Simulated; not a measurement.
# AlNi2: single-point calculation

- system: AlNi2 (6 atoms in the cell)
- method: DFT r2SCAN, scalar-relativistic, plane waves, PAW, no spin polarisation

The structure derives from a Materials Project entry. Figures and captions count atoms from 1; the log counts them from 0 in places.

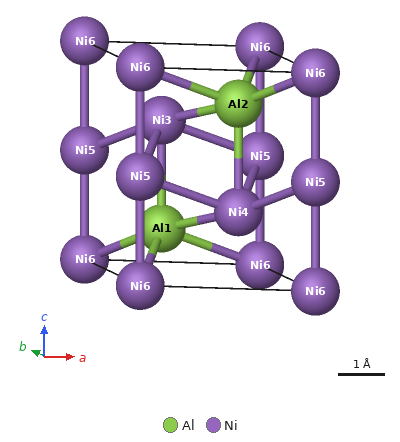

The structure as given in the input (ball-and-stick view of the cell of the calculation, seen slightly off an axis; atoms are numbered from 1 in the order of the input). An atom can appear more than once, as a periodic image. Near neighbours in the periodic cell (some may lie outside the picture): Al has 8 Ni at 2.38 to 2.48 Å; Ni has 5 Al at 2.38 to 2.48 Å and 3 Ni at 2.47 Å; Ni has 8 Ni at 2.45 to 2.47 Å; Ni has 6 Al at 2.48 Å and 2 Ni at 2.45 Å.

Input
```yaml
crystal:
  lattice:
    - [3.9786660766, 0.0, 0.0]
    - [-1.9893330383, 3.4456258955, 0.0]
    - [0.0, 0.0, 4.9093310286]
  atoms:
    - { symbol: Al, position: [0.3333333333, 0.6666666667, 0.1899341793] }
    - { symbol: Al, position: [0.6666666667, 0.3333333333, 0.8100658207] }
    - { symbol: Ni, position: [0.3333333333, 0.6666666667, 0.6853320859] }
    - { symbol: Ni, position: [0.6666666667, 0.3333333333, 0.3146679141] }
    - { symbol: Ni, position: [0.0, 0.0, 0.5] }
    - { symbol: Ni, position: [0.0, 0.0, 0.0] }
basis:
  ecutwfc: 500
kpoints:
  mp_grid: { grid: [12, 12, 8] }
hamiltonian:
  xc: r2scan
scf:
  occupations: { method: gaussian, width: 0.15 }
output:
  forces: true
  stress: true
  eigenvalues: true
```

Run as:
```bash
dft run input.yaml --threads 2 --pin off --max-ram 5120MiB --backend cpu --events-out ev --progress --plain --runs-dir out
```

The program's output
```
Engine: dft, x86_64-unknown-linux-gnu
Pseudopotentials: kind: paw
Pseudopotential: Al, paw, valence charge 3, recommended cutoff 500 eV (meta_gga), Al.paw
Pseudopotential: Ni, paw, valence charge 18, recommended cutoff 500 eV (meta_gga), Ni.paw
Functional definition: r2SCAN
  parameter k0 = 0.174
  parameter k1 = 0.065
  parameter a1 = 4.9479
  exchange = r2scan_x(k0 = k0, k1 = k1, a1 = a1)
  correlation = r2scan_c
Crystal: 6 atoms, lattice volume = 67.302 Å³
Basis set: ecut = 500 eV, 1727 PW (Γ), exchange–correlation on 120×120×144 points (64 copies of the dense FFT grid, shifted against one another)
Bands: 47, of which v1, the nominal top of the filled ones, is band 39 counted from 1 (38 counted from 0)
Symmetry: 12 space group operations
Space group: P-3m1 (ITA 164), of the structure as read, at distance tolerance 4.1e-5 Å
k-points: 131 of 1152
Non-local potential: Al, projectors of the file, l = 0: 2, l = 1: 2, l = 2: 1
Non-local potential: Ni, projectors of the file, l = 0: 3, l = 1: 2, l = 2: 3, l = 3: 1
PAW form: soft (Blöchl's): semilocal exchange-correlation on the pseudo side does not see the compensation charge
PAW frozen core: Al, regenerated for the run's functional (the file was generated under x = pbe(κ = 0.804, μ = 0.2195149727645171), c = pbe(β = 0.06672455060314922))
PAW frozen core: Ni, regenerated for the run's functional (the file was generated under x = pbe(κ = 0.804, μ = 0.2195149727645171), c = pbe(β = 0.06672455060314922))
PAW one-centre angular grid: Al, 302 points (default); XC on 160 Gauss nodes
PAW one-centre angular grid: Ni, 590 points (default); XC on 160 Gauss nodes
Initial density: superposition of atomic densities (neutral atoms: chi_scale 0, normalization atom), corrected by the library's trained network
Initial wavefunctions: pseudopotential atomic-orbital guess
Functional: x = r2scan, c = r2scan; τ floored in thin density (d = 2e-4 eV/Å³)
SCF iter   1: F=—  HF=-24464.697800 eV  |F-HF|=—  |Δ(HF+E_count)|=         —  Δρ=2.73e-2  dr2=3.95e-1  dr2_τ=1.93e-1  ethr=1.77e-3  ⟨swp⟩=6.3  Hψ=24010  notcnv=0  defer=15
preconditioner: auto → Kerker (q_TF=auto, 2.796 Å⁻¹)  [metal: Δε(μ)=0.020 eV  Ē_g=7.363 eV  σ=0.150 eV  W_gap=0.07  n_scr=22 (ndim 8)  ℏωp=30.7 eV  f_vac=0.000  D(μ)=2.87/eV (n_scr^D=22)]
SCF iter   2: F=—  HF=-24464.959499 eV  |F-HF|=—  |Δ(HF+E_count)|=   2.62e-1  Δρ=3.69e-2  dr2=6.81e-1  dr2_τ=4.92e-3  ethr=5.07e-4  ⟨swp⟩=2.9  Hψ=12659  notcnv=0  defer=282
SCF iter   3: F=—  HF=-24464.930903 eV  |F-HF|=—  |Δ(HF+E_count)|=   2.86e-2  Δρ=2.30e-2  dr2=2.93e-1  dr2_τ=1.40e-3  ethr=5.07e-4  ⟨swp⟩=2.5  Hψ=8846  notcnv=0  defer=282
SCF iter   4: F=—  HF=-24464.915025 eV  |F-HF|=—  |Δ(HF+E_count)|=   1.59e-2  Δρ=9.95e-3  dr2=5.86e-2  dr2_τ=2.81e-4  ethr=3.75e-4  ⟨swp⟩=2.0  Hψ=7530  notcnv=0  defer=280
SCF iter   5: F=—  HF=-24464.909060 eV  |F-HF|=—  |Δ(HF+E_count)|=   5.97e-3  Δρ=4.00e-3  dr2=8.25e-3  dr2_τ=4.99e-5  ethr=7.51e-5  ⟨swp⟩=1.2  Hψ=6317  notcnv=0  defer=280
SCF iter   6: F=—  HF=-24464.908505 eV  |F-HF|=—  |Δ(HF+E_count)|=   5.55e-4  Δρ=2.27e-3  dr2=1.91e-3  dr2_τ=1.73e-5  ethr=1.06e-5  ⟨swp⟩=1.6  Hψ=6361  notcnv=0  defer=280
SCF iter   7: F=—  HF=-24464.909368 eV  |F-HF|=—  |Δ(HF+E_count)|=   8.63e-4  Δρ=3.18e-3  dr2=5.38e-3  dr2_τ=1.98e-5  ethr=2.44e-6  ⟨swp⟩=2.0  Hψ=10776  notcnv=0  defer=280
SCF iter   8: F=—  HF=-24464.909030 eV  |F-HF|=—  |Δ(HF+E_count)|=   3.38e-4  Δρ=1.67e-3  dr2=1.44e-3  dr2_τ=9.86e-6  ethr=2.44e-6  ⟨swp⟩=1.0  Hψ=5879  notcnv=0  defer=280
SCF iter   9: F=—  HF=-24464.908928 eV  |F-HF|=—  |Δ(HF+E_count)|=   1.02e-4  Δρ=2.84e-4  dr2=3.24e-5  dr2_τ=3.76e-7  ethr=1.84e-6  ⟨swp⟩=1.0  Hψ=5878  notcnv=0  defer=280
SCF iter  10: F=—  HF=-24464.908926 eV  |F-HF|=—  |Δ(HF+E_count)|=   2.15e-6  Δρ=4.17e-5  dr2=1.32e-6  dr2_τ=1.07e-8  ethr=4.15e-8  ⟨swp⟩=2.1  Hψ=9435  notcnv=0  defer=280
SCF iter  11: F=—  HF=-24464.908926 eV  |F-HF|=—  |Δ(HF+E_count)|=   3.00e-8  Δρ=3.06e-5  dr2=4.50e-7  dr2_τ=2.33e-9  ethr=1.69e-9  ⟨swp⟩=1.9  Hψ=8990  notcnv=0  defer=280
SCF iter  12: F=—  HF=-24464.908926 eV  |F-HF|=—  |Δ(HF+E_count)|=   1.02e-8  Δρ=3.47e-5  dr2=6.92e-7  dr2_τ=2.17e-9  ethr=5.77e-10  ⟨swp⟩=2.2  Hψ=8853  notcnv=0  defer=280
SCF iter  13: F=—  HF=-24464.908926 eV  |F-HF|=—  |Δ(HF+E_count)|=   3.17e-8  Δρ=1.75e-5  dr2=1.76e-7  dr2_τ=7.70e-10  ethr=5.77e-10  ⟨swp⟩=1.0  Hψ=5875  notcnv=0  defer=280
SCF iter  14: F=-24464.908926 eV  HF=-24464.908926 eV  |F-HF|=1.56e-8  |Δ(HF+E_count)|=   9.03e-9  Δρ=5.38e-6  dr2=1.58e-8  dr2_τ=6.43e-11  ethr=1.28e-10  ⟨swp⟩=9.4  Hψ=27675  notcnv=0
SCF 1 converged in 14 iterations: F = -24464.908926 eV  dr2 = 1.58e-8
  greatest PAW one-centre occupation: 1.001 electrons in one spin orbital (limit 2), on the Ni atom at site 3 (counted from 0), in its partial waves of l = 1
```

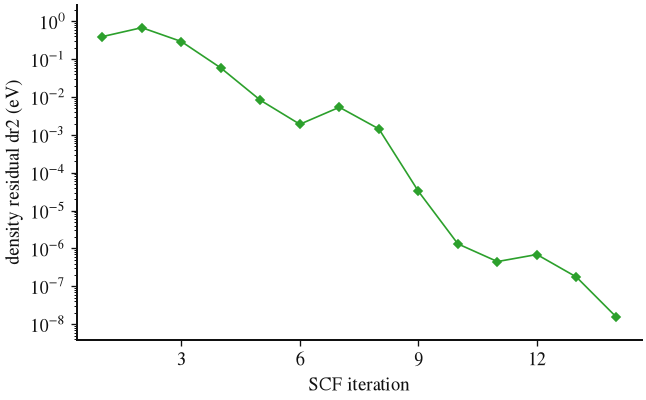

Convergence of the self-consistent field: density residual dr2 against the SCF iteration. The residual comes down, with one marked jump up, by a factor of about 3, at step 7.

```
SCF converged after 14 iterations
Free energy (F): -24464.908926 eV
Harris-Foulkes:  -24464.908926 eV  (|F-HF|=1.56e-8)
Internal energy: -24464.874862 eV  (E = F + TS)
E sigma→0 (E₀):  -24464.891894 eV
Entropy (-TS):   -0.034064 eV (-5.677 meV/atom)
Fermi energy:    15.535683 eV
--- Per-component energies (eV) ---
  E_band       = -1346.046396
  E_kinetic    = 1191.456417
  E_local      = -16630.130042  (includes V_loc(G=0)·N_el)
  E_nonlocal   = 2589.695023
  E_hartree    = 7136.518053
  E_xc         = -392.723913
  E_vxc        = -537.533342  (∫ρ·V_xc dr)
  E_paw        = -7534.697059  (= ΣΔE_a)
  E_vpaw       = -2271.038033  (= ΣTr[D̂ρ^β])
  E_aug_tail   = 0.000926  (compensation charges beyond the density's cutoff)
  E_vtau       = 38.465965  (kinetic-family band-sum trace: ∫τ·v_τ [+ j·A + Jᵃ·Aᵃ] dr)
  E_ewald      = -10823.673776
  E_core_change = -1.320490  (= ΣΔE_core)
  E_smearing   = -0.034064  (= −TS)
  E_closure    = 0.000000  (closes the sum)
  Σ components = -24464.908926   (vs F -24464.908926, Δ=0.00e0)
--- Forces (eV/Å), atoms counted from 1 ---
  atom   1  Al     0.00000000     0.00000000     0.00054125
  atom   2  Al     0.00000000    -0.00000000    -0.00054125
  atom   3  Ni     0.00000000    -0.00000000    -0.00430650
  atom   4  Ni     0.00000000     0.00000000     0.00430650
  atom   5  Ni     0.00000000    -0.00000000     0.00000000
  atom   6  Ni    -0.00000000     0.00000000     0.00000000
  max |Σ_I F_I| component: 7.40e-17 eV/Å
--- Stress (GPa, compression-positive) ---
        0.057061       0.000000      -0.000000
       -0.000000       0.057061      -0.000000
        0.000000      -0.000000      -0.024918
  P = ⅓ Tr σ = 0.0297 GPa (0.297 kbar)
--- Band table (eV; the first three rows and the last of 131) ---
  k-point 0: bands = ["-91.3105", "-91.2228", "-91.2205", "-90.9380", "-50.2578", "-50.2578", "-50.2247", "-50.1944", "-50.1825", "-50.1461", "-50.1461", "-50.1458", "-50.1458", "-49.8658", "-49.8502", "-49.8502", "4.3697", "10.0061", "10.1264", "11.5047", "11.5047", "12.0509", "12.0509", "12.3028", "12.5024", "12.5024", "12.7633", "12.7633", "13.8672", "13.8672", "14.0365", "14.1138", "14.1138", "14.1243", "14.8031", "14.8031", "15.0006", "15.0006", "16.2511", "18.7424", "18.7424", "19.4911", "19.4911", "20.8492", "22.6595", "22.7262", "22.7262"]
  k-point 1: bands = ["-91.3105", "-91.2228", "-91.2205", "-90.9380", "-50.2578", "-50.2578", "-50.2230", "-50.1939", "-50.1827", "-50.1466", "-50.1466", "-50.1453", "-50.1453", "-49.8678", "-49.8502", "-49.8502", "4.4725", "9.0498", "10.8573", "11.5129", "11.5129", "11.9898", "11.9898", "12.3866", "12.5519", "12.5519", "12.7700", "12.7700", "13.8510", "13.8510", "13.9627", "14.1591", "14.1591", "14.2581", "14.7972", "14.7972", "14.9781", "14.9781", "16.4898", "18.8345", "18.8345", "19.5327", "19.5327", "20.8514", "22.3942", "22.3942", "22.4145"]
  k-point 2: bands = ["-91.3105", "-91.2228", "-91.2205", "-90.9380", "-50.2577", "-50.2577", "-50.2191", "-50.1925", "-50.1832", "-50.1471", "-50.1471", "-50.1449", "-50.1449", "-49.8729", "-49.8502", "-49.8502", "4.7758", "7.9880", "11.3300", "11.5310", "11.5310", "11.8870", "11.8870", "12.5948", "12.5948", "12.6164", "12.8144", "12.8144", "13.8435", "13.8435", "13.9082", "14.2492", "14.2492", "14.2912", "14.7833", "14.7833", "14.9170", "14.9170", "17.3260", "19.0929", "19.0929", "19.6546", "19.6546", "20.8637", "21.7497", "21.7497", "22.0830"]
  k-point 130: bands = ["-91.3103", "-91.2214", "-91.2214", "-90.9388", "-50.2595", "-50.2595", "-50.2120", "-50.1910", "-50.1910", "-50.1469", "-50.1469", "-50.1438", "-50.1425", "-49.8752", "-49.8506", "-49.8506", "9.0937", "9.0937", "9.9529", "9.9529", "10.0586", "10.8810", "12.5694", "12.5694", "12.7108", "12.9469", "12.9469", "13.0644", "13.2705", "13.2705", "13.6845", "13.8785", "13.9010", "13.9010", "14.6201", "14.6201", "14.7997", "15.0057", "15.0057", "15.2428", "15.6130", "15.6130", "23.9103", "24.1164", "24.1164", "24.2529", "24.2529"]
```

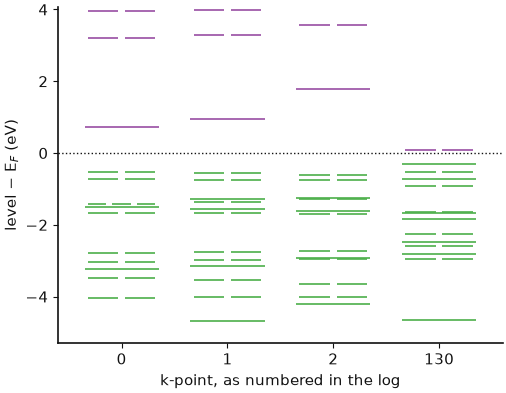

Kohn–Sham levels near the Fermi level (dotted) at the few k-points that the log prints; levels within 0.02 eV of each other stand side by side. The system is metallic on the full mesh.

Key numbers

| quantity | value |
| --- | --- |
| outcome | converged |
| space group (tolerance 0.01 Å) | P-3m1 (164) |
| electrons treated | 78 |
| free energy | −24464.9089 eV |
| Fermi energy | 15.536 eV |
| gap on the k-point mesh | none (metallic) |
| pressure | 0.03 GPa |
| largest force (length of the vector) | 0.004 eV/Å |
| hardware | 2 threads of Intel Xeon (Sapphire Rapids), 192 GiB of memory available, shared host |
| wall time | 34 s (CPU time 65 s) |
| peak memory | 0.79 GiB |

Notes

The run has no spin polarisation, so a magnetic state may lie lower.
